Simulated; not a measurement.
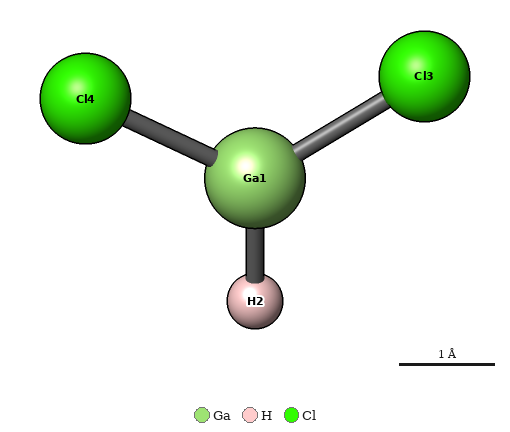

The input geometry (ball-and-stick view, seen at a tilt; atoms are numbered from 1 in the order of the input). Sticks mark near contacts. Bond lengths as drawn: Cl–Ga 2.13 Å and Ga–H 1.55 Å.

# Run report: GaHCl$_{2}$, single-point calculation

- system: GaHCl$_{2}$
- method: RKS B2PLYP (frozen core)/def2-TZVPP

The geometry comes from this level: PBE0-D4/def2-TZVP.

**The program's output**
```
Functional definition: B2PLYP
  name "B2PLYP"
  cite "Grimme, J. Chem. Phys. 124, 034108 (2006) doi:10.1063/1.2148954"
  cite "Becke, Phys. Rev. A 38, 3098 (1988) doi:10.1103/PhysRevA.38.3098"
  cite "Lee, Yang & Parr, Phys. Rev. B 37, 785 (1988) doi:10.1103/PhysRevB.37.785"
  parameter a = 0.53
  parameter c = 0.27
  exchange = (1 - a)*b88_x + a*exact_x
  correlation = (1 - c)*lyp_c + c*(mp2_os + mp2_ss)
896 factors; integrals over basis functions are off by at most 7.8e-4 eV
mean field evaluation 1: about -77419.8883 eV, gradient 2.3e1 eV
mean field evaluation 2: about -77419.9400 eV, gradient 2.3e1 eV
mean field evaluation 4: about -77420.9856 eV, gradient 2.2e0 eV
mean field evaluation 8: about -77420.9954 eV, gradient 3.7e-2 eV
mean field evaluation 16: about -77420.9954 eV, gradient 2.3e-6 eV
mean field -77420.99539320 eV, -2845.1691028645 hartree, gradient 2.3e-6 eV, S^2 0.000000; 0 other end points of the search recorded, 0 dependent functions left out
19 core orbitals not correlated: weight in the atoms' cores, before any rotation towards them, 1.000 or more for the frozen orbitals, at most 0.000 for the correlated occupied ones
reference -77420.99554583 eV, -2845.1691084735 hartree; 14, 14 occupied and 113, 113 virtual orbitals, 896 factors
second order -19.85713618 eV of doubles, -0.00000000 eV of singles
Total energy: -77426.35697259 eV, -2845.3661372731 hartree
```

This output came from the following input.

**The input**
```yaml
crystal:
  periodic: [false, false, false]
  atoms:
    - {symbol: Ga, position_ang: [-1.842626, 0.338515, -0.154486]}
    - {symbol: H, position_ang: [-2.567844, -0.799922, 0.597246]}
    - {symbol: Cl, position_ang: [-1.346753, 0.206670, -2.219603]}
    - {symbol: Cl, position_ang: [-1.268498, 2.151235, 0.800702]}
basis:
  gaussian: {orbitals: def2-TZVPP}
hamiltonian: {xc: {name: B2PLYP}}
```

Run as:
```bash
dft run in.yaml --threads 8 --pin off --events-out ev --progress --plain --max-ram 19148MiB
```

**Summary**

| quantity | value |
| --- | --- |
| outcome | converged |
| total energy | −77426.3570 eV |
| mean-field energy | −77420.9955 eV |
| SCF solution under orbital rotations | stable |
| hardware | 8 threads of Arm Neoverse V1, 23 GiB of memory available, shared host |
| wall time | 1.1 s (CPU time 6.7 s) |
| peak memory | 0.53 GiB |
